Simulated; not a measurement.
## Single-point calculation, with input and output: Pt₁₂NO (part 1 of 2)

Pt₁₂NO (slab, 14 atoms in the cell), computed with DFT PBE, scalar-relativistic, plane waves, PAW, PAW set soft_1, spin-polarised.

The structure derives from an entry of the Crystallography Open Database. Figures and captions count atoms from 1; the log counts them from 0 in places.

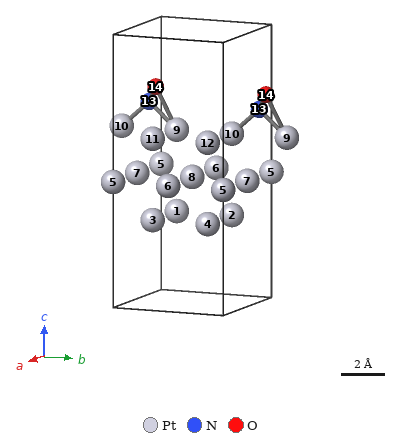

Fig. 1: The input geometry (ball-and-stick view of the cell of the calculation, with the vacuum cut short, seen slightly off an axis; atoms are numbered from 1 in the order of the input).

**Input file**
```yaml
crystal:
  lattice:
    - [5.6143281323, 0.0, 0.0]
    - [0.0, 5.6143281323, 0.0]
    - [0.0, 0.0, 21.8513792169]
  atoms:
    - { symbol: Pt, position: [0.25, 0.25, 0.1830548068] }
    - { symbol: Pt, position: [0.25, 0.75, 0.1830548068] }
    - { symbol: Pt, position: [0.75, 0.25, 0.1830548068] }
    - { symbol: Pt, position: [0.75, 0.75, 0.1830548068] }
    - { symbol: Pt, position: [0.0, 0.0, 0.2712126036] }
    - { symbol: Pt, position: [0.0, 0.5, 0.2712126036] }
    - { symbol: Pt, position: [0.5, 0.0, 0.2712126036] }
    - { symbol: Pt, position: [0.5, 0.5, 0.2712126036] }
    - { symbol: Pt, position: [0.25, 0.25, 0.3593081763] }
    - { symbol: Pt, position: [0.25, 0.75, 0.3593081763] }
    - { symbol: Pt, position: [0.75, 0.25, 0.3593081763] }
    - { symbol: Pt, position: [0.75, 0.75, 0.3593081763] }
    - { symbol: "N", position: [0.25, 1.0, 0.4160551664], spin: 1.0 }
    - { symbol: O, position: [0.3550882645, 1.1050882645, 0.4542397585] }
basis:
  ecutwfc: 420
kpoints:
  mp_grid: { grid: [5, 5, 1] }
hamiltonian:
  xc: pbe
  pseudopotentials: { kind: paw, paw: { folder: soft_1 } }
scf:
  occupations: { method: gaussian, width: 0.1 }
output:
  forces: true
  eigenvalues: true
  populations: true
  write_density: true
  write_potential: true
  elf: true
  volumetric_format: npy
magnetization:
  spin_polarized: true
efield:
  axis: 3
  dipole_correction: true
  ramp_width: 0.04
```

Hardware: 8 threads of Arm Neoverse N1, 98 GiB of memory available, shared host.

Command:
```bash
dft run input.yaml --threads 8 --pin off --max-ram 22528MiB --backend cpu --events-out ev --progress --plain --runs-dir out
```

**What the program printed**
```
Engine: dft, aarch64-unknown-linux-gnu
Pseudopotentials: kind: paw
Pseudopotential: Pt, paw, valence charge 18, recommended cutoff 420 eV (normal), [file]
Pseudopotential: N, paw, valence charge 5, recommended cutoff 420 eV (normal), [file]
Pseudopotential: O, paw, valence charge 6, recommended cutoff 420 eV (normal), [file]
Functional definition: PBE
  parameter kappa = 0.804
  parameter beta = 0.06672455060314922
  exchange = pbe_x(kappa = kappa, mu = beta*pi^2/3)
  correlation = pbe_c(beta = beta)
Crystal: 14 atoms, lattice volume = 688.770 Å³
Basis set: ecut = 420 eV, 13469 PW (Γ), exchange–correlation on 80×80×300 points (8 copies of the dense FFT grid, shifted against one another)
Bands: 137, of which v1, the nominal top of the filled ones, is band 114 counted from 1 (113 counted from 0)
Symmetry: 1 space group operations
k-points: 13 of 25 (time reversal used)
Non-local potential: Pt, projectors of the file, l = 0: 3, l = 1: 2, l = 2: 2, l = 3: 1
Non-local potential: N, projectors of the file, l = 0: 2, l = 1: 2, l = 2: 1
Non-local potential: O, projectors of the file, l = 0: 2, l = 1: 2, l = 2: 1
PAW form: soft (Blöchl's): semilocal exchange-correlation on the pseudo side does not see the compensation charge
PAW one-centre angular grid: Pt, 590 points (default); XC on 64 Gauss nodes
PAW one-centre angular grid: N, 110 points (default); XC on 64 Gauss nodes
PAW one-centre angular grid: O, 110 points (default); XC on 64 Gauss nodes
Initial density: superposition of atomic densities (neutral atoms: chi_scale 0, normalization atom)
Starting moments: Σ|m| = 1 μB on 1 of 14 sites
Initial wavefunctions: pseudopotential atomic-orbital guess
Functional: x = pbe(κ = 0.804, μ = 0.2195149727645171), c = pbe(β = 0.06672455060314922)
SCF iter   1: F=—  HF=-151239.603899 eV  |F-HF|=—  |Δ(HF+E_count)|=         —  Δρ=2.81e-2 (↑2.81e-2 ↓2.74e-2)  dr2=2.27e1  dr2_m=4.36e-1  M=0.063 μB ∫|m|=0.130 μB  β_m=0.32  ethr=3.10e-3  p=0.000 e·Å  D=8.20e-7 V/Å  ΔV_dip=-0.00 eV  dr2_dipole=4.19e-1  V_vac-E_F(+/−)=4.69/4.69 eV  ⟨swp⟩=8.7  Hψ=15798  notcnv=0  defer=62
Mixer restart at iter 1: flushing history
efield: sawtooth ramp at fractional position 0.7986 (placed from the atoms, in the widest stretch of the axis that holds none; the zero of the levels goes with the place), width 0.0400; the density the first Hamiltonian is built on has a dipole p = 0.000 e·Å; the dipole correction subtracts the counter field D = 8.20e-7 V/Å, which shifts the + side's vacuum level by -0.00 eV against the − side's; the planar-averaged density in the ramp window peaks in size at 5.7e-6 e/Å³
preconditioner: auto → LDOS  [metal: Δε(μ)=0.015 eV  Ē_g=7.144 eV  σ=0.100 eV  W_gap=0.09  n_scr=122 (ndim 8)  ℏωp=16.1 eV  f_vac=0.640  D(μ)=23.36/eV (n_scr^D=156)]
spin=Collinear: LDOS preconditioning applied to the charge; magnetization (m = ρ↑ − ρ↓) channel mixes plain (no charge-response kernel on spin).
SCF iter   2: F=—  HF=-151237.562781 eV  |F-HF|=—  |Δ(HF+E_count)|=    2.04e0  Δρ=1.66e-2 (↑1.66e-2 ↓1.57e-2)  dr2=8.84e0  dr2_m=2.19e-1  M=0.051 μB ∫|m|=0.104 μB  β_m=0.45  ethr=3.10e-3  p=0.011 e·Å  D=2.96e-3 V/Å  ΔV_dip=-0.06 eV  dr2_dipole=3.61e-1  V_vac-E_F(+/−)=4.94/5.01 eV  ⟨swp⟩=2.0  Hψ=6026  notcnv=0  defer=357
density mixer auto → msr1: a metal under ldos (density of states about μ 2.02 of a free-electron gas's, 122 screened modes)
SCF iter   3: F=—  HF=-151237.835167 eV  |F-HF|=—  |Δ(HF+E_count)|=   2.72e-1  Δρ=5.61e-3 (↑5.61e-3 ↓4.75e-3)  dr2=1.53e0  dr2_m=2.64e-2  M=0.026 μB ∫|m|=0.051 μB  β_m=0.53  ethr=3.10e-3  p=0.028 e·Å  D=7.27e-3 V/Å  ΔV_dip=-0.16 eV  dr2_dipole=2.50e-1  V_vac-E_F(+/−)=5.36/5.52 eV  ⟨swp⟩=2.0  Hψ=5470  notcnv=0  defer=357
SCF iter   4: F=—  HF=-151237.980978 eV  |F-HF|=—  |Δ(HF+E_count)|=   1.46e-1  Δρ=2.67e-3 (↑2.67e-3 ↓2.44e-3)  dr2=5.71e-1  dr2_m=2.68e-3  M=0.016 μB ∫|m|=0.026 μB  β_m=0.57  ethr=6.73e-4  p=0.041 e·Å  D=1.07e-2 V/Å  ΔV_dip=-0.23 eV  dr2_dipole=5.58e-2  V_vac-E_F(+/−)=5.34/5.58 eV  ⟨swp⟩=2.0  Hψ=4222  notcnv=0  defer=350
SCF iter   5: F=—  HF=-151237.974467 eV  |F-HF|=—  |Δ(HF+E_count)|=   6.51e-3  Δρ=1.28e-3 (↑1.28e-3 ↓1.28e-3)  dr2=9.45e-2  dr2_m=4.73e-4  M=0.008 μB ∫|m|=0.014 μB  β_m=0.70  ethr=2.52e-4  p=0.049 e·Å  D=1.29e-2 V/Å  ΔV_dip=-0.28 eV  dr2_dipole=1.87e-3  V_vac-E_F(+/−)=5.39/5.67 eV  ⟨swp⟩=1.3  Hψ=3726  notcnv=0  defer=350
SCF iter   6: F=—  HF=-151237.972747 eV  |F-HF|=—  |Δ(HF+E_count)|=   1.72e-3  Δρ=5.67e-4 (↑5.67e-4 ↓5.38e-4)  dr2=2.12e-2  dr2_m=5.58e-5  M=0.008 μB ∫|m|=0.012 μB  β_m=0.70  ethr=4.16e-5  p=0.055 e·Å  D=1.43e-2 V/Å  ΔV_dip=-0.31 eV  dr2_dipole=1.97e-5  V_vac-E_F(+/−)=5.37/5.68 eV  ⟨swp⟩=2.0  Hψ=5115  notcnv=0  defer=350
SCF iter   7: F=—  HF=-151237.972379 eV  |F-HF|=—  |Δ(HF+E_count)|=   3.68e-4  Δρ=2.57e-4 (↑2.57e-4 ↓2.46e-4)  dr2=4.84e-3  dr2_m=4.98e-6  M=0.008 μB ∫|m|=0.010 μB  β_m=0.70  ethr=9.35e-6  p=0.054 e·Å  D=1.42e-2 V/Å  ΔV_dip=-0.31 eV  dr2_dipole=1.80e-4  V_vac-E_F(+/−)=5.36/5.67 eV  ⟨swp⟩=1.1  Hψ=3631  notcnv=0  defer=350
SCF iter   8: F=—  HF=-151237.972739 eV  |F-HF|=—  |Δ(HF+E_count)|=   3.60e-4  Δρ=8.80e-5 (↑8.65e-5 ↓8.80e-5)  dr2=6.39e-4  dr2_m=4.61e-7  M=0.008 μB ∫|m|=0.009 μB  β_m=0.79  ethr=2.13e-6  p=0.053 e·Å  D=1.39e-2 V/Å  ΔV_dip=-0.30 eV  dr2_dipole=7.06e-5  V_vac-E_F(+/−)=5.37/5.67 eV  ⟨swp⟩=2.2  Hψ=4302  notcnv=0  defer=350
SCF iter   9: F=—  HF=-151237.972837 eV  |F-HF|=—  |Δ(HF+E_count)|=   9.83e-5  Δρ=3.63e-5 (↑3.63e-5 ↓3.55e-5)  dr2=7.99e-5  dr2_m=5.35e-8  M=0.007 μB ∫|m|=0.008 μB  β_m=0.83  ethr=2.81e-7  p=0.053 e·Å  D=1.39e-2 V/Å  ΔV_dip=-0.30 eV  dr2_dipole=2.03e-6  V_vac-E_F(+/−)=5.37/5.67 eV  ⟨swp⟩=1.9  Hψ=4592  notcnv=0  defer=350
SCF iter  10: F=—  HF=-151237.972848 eV  |F-HF|=—  |Δ(HF+E_count)|=   1.03e-5  Δρ=2.25e-5 (↑2.20e-5 ↓2.25e-5)  dr2=3.09e-5  dr2_m=1.27e-8  M=0.007 μB ∫|m|=0.007 μB  β_m=0.70  ethr=3.52e-8  p=0.053 e·Å  D=1.38e-2 V/Å  ΔV_dip=-0.30 eV  dr2_dipole=8.30e-8  V_vac-E_F(+/−)=5.37/5.67 eV  ⟨swp⟩=2.0  Hψ=5236  notcnv=0  defer=350
SCF iter  11: F=—  HF=-151237.972847 eV  |F-HF|=—  |Δ(HF+E_count)|=   7.47e-7  Δρ=9.56e-6 (↑9.56e-6 ↓9.05e-6)  dr2=4.33e-6  dr2_m=1.07e-8  M=0.007 μB ∫|m|=0.007 μB  β_m=0.68  ethr=1.36e-8  p=0.053 e·Å  D=1.38e-2 V/Å  ΔV_dip=-0.30 eV  dr2_dipole=2.79e-8  V_vac-E_F(+/−)=5.37/5.67 eV  ⟨swp⟩=2.0  Hψ=5149  notcnv=0  defer=350
SCF iter  12: F=—  HF=-151237.972849 eV  |F-HF|=—  |Δ(HF+E_count)|=   2.43e-6  Δρ=4.34e-6 (↑4.34e-6 ↓4.18e-6)  dr2=1.80e-6  dr2_m=7.87e-9  M=0.006 μB ∫|m|=0.006 μB  β_m=0.60  ethr=1.91e-9  p=0.053 e·Å  D=1.38e-2 V/Å  ΔV_dip=-0.30 eV  dr2_dipole=7.89e-8  V_vac-E_F(+/−)=5.37/5.67 eV  ⟨swp⟩=2.0  Hψ=5248  notcnv=0  defer=350
SCF iter  13: F=—  HF=-151237.972849 eV  |F-HF|=—  |Δ(HF+E_count)|=   1.74e-7  Δρ=2.68e-6 (↑2.68e-6 ↓2.40e-6)  dr2=4.50e-7  dr2_m=6.82e-9  M=0.006 μB ∫|m|=0.006 μB  β_m=0.59  ethr=7.91e-10  p=0.053 e·Å  D=1.38e-2 V/Å  ΔV_dip=-0.30 eV  dr2_dipole=4.41e-8  V_vac-E_F(+/−)=5.37/5.67 eV  ⟨swp⟩=2.0  Hψ=5125  notcnv=0  defer=350
SCF iter  14: F=—  HF=-151237.972849 eV  |F-HF|=—  |Δ(HF+E_count)|=   3.76e-8  Δρ=1.40e-6 (↑1.40e-6 ↓1.39e-6)  dr2=1.08e-7  dr2_m=5.78e-9  M=0.006 μB ∫|m|=0.006 μB  β_m=0.64  ethr=1.98e-10  p=0.053 e·Å  D=1.38e-2 V/Å  ΔV_dip=-0.30 eV  dr2_dipole=1.38e-8  V_vac-E_F(+/−)=5.37/5.67 eV  ⟨swp⟩=2.0  Hψ=5043  notcnv=0  defer=350
SCF iter  15: F=—  HF=-151237.972850 eV  |F-HF|=—  |Δ(HF+E_count)|=   1.48e-7  Δρ=9.92e-7 (↑9.59e-7 ↓9.92e-7)  dr2=8.81e-9  dr2_m=4.85e-9  M=0.005 μB ∫|m|=0.005 μB  β_m=0.70  ethr=4.74e-11  p=0.053 e·Å  D=1.38e-2 V/Å  ΔV_dip=-0.30 eV  dr2_dipole=4.76e-10  V_vac-E_F(+/−)=5.37/5.67 eV  ⟨swp⟩=2.3  Hψ=4880  notcnv=0  defer=350
SCF iter  16: F=—  HF=-151237.972850 eV  |F-HF|=—  |Δ(HF+E_count)|=   5.19e-8  Δρ=8.65e-7 (↑8.61e-7 ↓8.65e-7)  dr2=3.75e-9  dr2_m=4.32e-9  M=0.005 μB ∫|m|=0.005 μB  β_m=0.85  ethr=3.88e-12  p=0.053 e·Å  D=1.38e-2 V/Å  ΔV_dip=-0.30 eV  dr2_dipole=1.47e-12  V_vac-E_F(+/−)=5.37/5.67 eV  ⟨swp⟩=3.2  Hψ=7150  notcnv=0  defer=350
SCF iter  17: F=—  HF=-151237.972850 eV  |F-HF|=—  |Δ(HF+E_count)|=   1.51e-8  Δρ=8.42e-7 (↑7.32e-7 ↓8.42e-7)  dr2=1.38e-9  dr2_m=3.70e-9  M=0.004 μB ∫|m|=0.005 μB  β_m=0.93  ethr=1.65e-12  p=0.053 e·Å  D=1.38e-2 V/Å  ΔV_dip=-0.30 eV  dr2_dipole=4.79e-12  V_vac-E_F(+/−)=5.37/5.67 eV  ⟨swp⟩=2.2  Hψ=6067  notcnv=0  defer=350
SCF iter  18: F=—  HF=-151237.972850 eV  |F-HF|=—  |Δ(HF+E_count)|=   8.00e-9  Δρ=7.17e-7 (↑7.17e-7 ↓6.72e-7)  dr2=8.18e-10  dr2_m=2.95e-9  M=0.004 μB ∫|m|=0.004 μB  β_m=0.96  ethr=1.00e-12  p=0.053 e·Å  D=1.38e-2 V/Å  ΔV_dip=-0.30 eV  dr2_dipole=2.27e-12  V_vac-E_F(+/−)=5.37/5.67 eV  ⟨swp⟩=2.3  Hψ=6766  notcnv=0  defer=350
SCF iter  19: F=—  HF=-151237.972850 eV  |F-HF|=—  |Δ(HF+E_count)|=   4.66e-9  Δρ=6.18e-7 (↑6.18e-7 ↓6.08e-7)  dr2=4.03e-10  dr2_m=2.32e-9  M=0.004 μB ∫|m|=0.004 μB  β_m=0.98  ethr=1.00e-12  p=0.053 e·Å  D=1.38e-2 V/Å  ΔV_dip=-0.30 eV  dr2_dipole=1.05e-15  V_vac-E_F(+/−)=5.37/5.67 eV  ⟨swp⟩=2.2  Hψ=6396  notcnv=0  defer=350
SCF iter  20: F=—  HF=-151237.972850 eV  |F-HF|=—  |Δ(HF+E_count)|=   6.17e-9  Δρ=5.21e-7 (↑5.00e-7 ↓5.21e-7)  dr2=1.20e-9  dr2_m=1.52e-9  M=0.003 μB ∫|m|=0.003 μB  β_m=0.99  ethr=1.00e-12  p=0.053 e·Å  D=1.38e-2 V/Å  ΔV_dip=-0.30 eV  dr2_dipole=9.03e-12  V_vac-E_F(+/−)=5.37/5.67 eV  ⟨swp⟩=2.6  Hψ=7013  notcnv=0  defer=350
SCF iter  21: F=-151237.972850 eV  HF=-151237.972850 eV  |F-HF|=3.32e-9  |Δ(HF+E_count)|=   6.43e-9  Δρ=2.11e-7 (↑2.11e-7 ↓2.11e-7)  dr2=1.49e-9  dr2_m=1.23e-10  M=0.001 μB ∫|m|=0.001 μB  ethr=1.00e-12  p=0.053 e·Å  D=1.38e-2 V/Å  ΔV_dip=-0.30 eV  dr2_dipole=3.11e-11  V_vac-E_F(+/−)=5.37/5.67 eV  ⟨swp⟩=22.0  Hψ=29060  notcnv=0
SCF 1 converged in 21 iterations: F = -151237.972850 eV  dr2 = 1.49e-9
  greatest PAW one-centre occupation: 1.000 electrons in one spin orbital (limit 2), on the Pt atom at site 8 (counted from 0), in its partial waves of l = 0
```

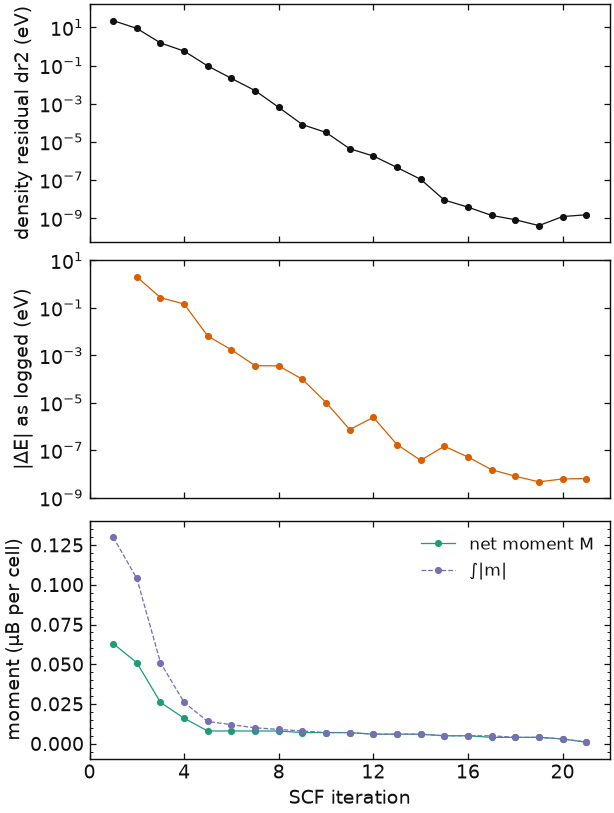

Fig. 2: Convergence of the self-consistent field: density residual dr2, size of the energy change and magnetic moment against the SCF iteration. The residual comes down, with one marked jump up, by a factor of about 3, at step 20. The net moment stays at 0.0 μB per cell, and ∫|m| falls to zero.

```
WARN: the starting moments were not kept: the SCF closed with an absolute magnetisation of 8.5e-4 μB, where they sum to 1 μB in size (1 site). That is at most 0.1 of that sum. Measured as dr2_m measures the in/out step, that magnetisation stands 3.4e-8 eV from none, at or under the dr2_threshold of 1.0e-7 eV: it is no larger than a step whose dr2_m would equal this threshold. The system may hold no moment; this SCF shows only that its start led to no more than that. To try another start: raise the starting moments (crystal.atoms[].spin, magnetization.per_species, magnetization.initial_magnetization, or on a non-collinear deck that types none of these the spinor_matrix: blocks that start its atoms; where the total moment is fixed, keep their sum and leave initial_magnetization as it is; typed ones take the place of any that the run laid by itself, positive ones on a crystal's lanthanoids without a Hubbard term where scf.initial_density.shell_occupations: [] is typed) or, if the notice of its spin-set hold's release reads "site moments contracting" or "site moments show no strong build", lengthen the hold (scf.mixing.spin_hold: { on: { confirm: 4 } }). Each may lead to a state that holds a moment. A second SCF, from the converged charge density, with the starting moments and any scf.initial_density.shell_occupations laid on it anew, would have followed, and was not run: the deck does not ask for one (magnetization.retry_lost_moments is false, the default). To let it run, set magnetization.retry_lost_moments: true and run the deck again, where that key's refused combinations let it; where memory then withholds it, that run's warning says so.
WARN: The input density's exchange-correlation potential varies sharply where the density is thin. Do not read a vacuum level from v_tot or v_xc, or from such a field of the output density. On a cell that repeats whose density bears no net charge and no dipole along the vacuum's axis use v_es (v_loc + v_h of the components); under efield.dipole_correction with no amplitude use v_es + v_field, which holds any external_charges[].barrier, or the levels of the report's work_function block, which leave it out; under a non-zero efield.amplitude the vacuum is tilted and has no level; on a cell that repeats and bears such a dipole with no correction it is tilted too, and efield.dipole_correction with no amplitude gives each side of its ramp a level where efield: is served; in a cell that repeats whose density bears a net charge (total_charge, or a fill off its count) it is curved and has none; of a slab under crystal.periodic whose density bears no net charge use v_es, which has a level on each side, short of where the two are joined; of another it falls or rises all the way out and has none; of a slab beside external_charges read slab_vacuum_level instead, which it has where they leave it neutral. The grid or the basis barely resolves most such structure, and the values can differ between equally converged runs; as a rule a tighter scf.convergence.dr2_threshold does not remove it. Where the density itself ripples (under the LDA too) a higher basis.ecutwfc lessens it. The files hold the spikes' plane waves up to the density's cutoff. Files: v_tot and the like, and their columns of v_z.tsv (output.write_potential); v_xc and the like, and their columns of v_comp_z.tsv (output.write_potential_components); where files of the output density stand in their place, no point of their own thin density is over the threshold below, and this is of outcome.potential() and, of a run that writes arrays (npy), the arrays of these names. Measured: with its Gaussian average of σ = 0.25 Å subtracted twice, the exchange-correlation potential is over 0.1 eV at 2 of the grid points where the equally averaged density (valence and model cores) is under 1e-3 e/Å³, and 0.115 eV at the most among them, at an averaged density of 7.8e-9 e/Å³. See output.write_potential in the manual, Limitations
SCF converged after 21 iterations
Magnetization: 0.0008 μB (113.5004 up, 113.4996 down)
Absolute magnetization: 0.0009 μB (∫|ρ↑−ρ↓|, with the PAW one-centre terms)
Spin contamination: 0.0000 ħ² per cell (⟨S²⟩ above its minimum at these occupations)
Per-site moments (μB) at R_I (Å): [(8.366972374688007e-5, 1.1409920233590907), (8.200570122192273e-5, 1.1409920233590907), (4.944621452503362e-5, 1.1409920233590907), (4.988654095982898e-5, 1.1409920233590907), (7.440617627914388e-5, 1.140601485273275), (8.705587102988393e-5, 1.140601485273275), (7.322735027390025e-5, 1.140601485273275), (8.032797772604577e-5, 1.140601485273275), (2.172434232151673e-5, 0.7725589286200225), (2.00185073443904e-5, 0.7725589286200225), (8.084468715446943e-5, 1.140601485273275), (8.069928904396427e-5, 1.140601485273275), (-4.95521056224986e-7, 0.4867500000221294), (-4.3171144315809546e-7, 0.4867500000221294)]
Free energy (F): -151237.972850 eV
Harris-Foulkes:  -151237.972850 eV  (|F-HF|=3.32e-9)
Internal energy: -151237.840531 eV  (E = F + TS)
E sigma→0 (E₀):  -151237.906690 eV
Entropy (-TS):   -0.132319 eV (-9.451 meV/atom)
Fermi energy:    2.377927 eV
Dipole field:    D = 0.013834 V/Å  (p = 0.052659 e·Å, saw-weighted, corrected)
Work function:   Φ+ = 5.3675 eV   Φ− = 5.6698 eV
Levels:          The Fermi level and band energies are counted from a zero that moves with the ramp; work functions are not
```

Run time: the PBE single point behind this (14 atoms in its input) took 2.6 min of wall time on 8 threads of Arm Neoverse N1. The machine was shared, so the time is rough. The program was a development build.
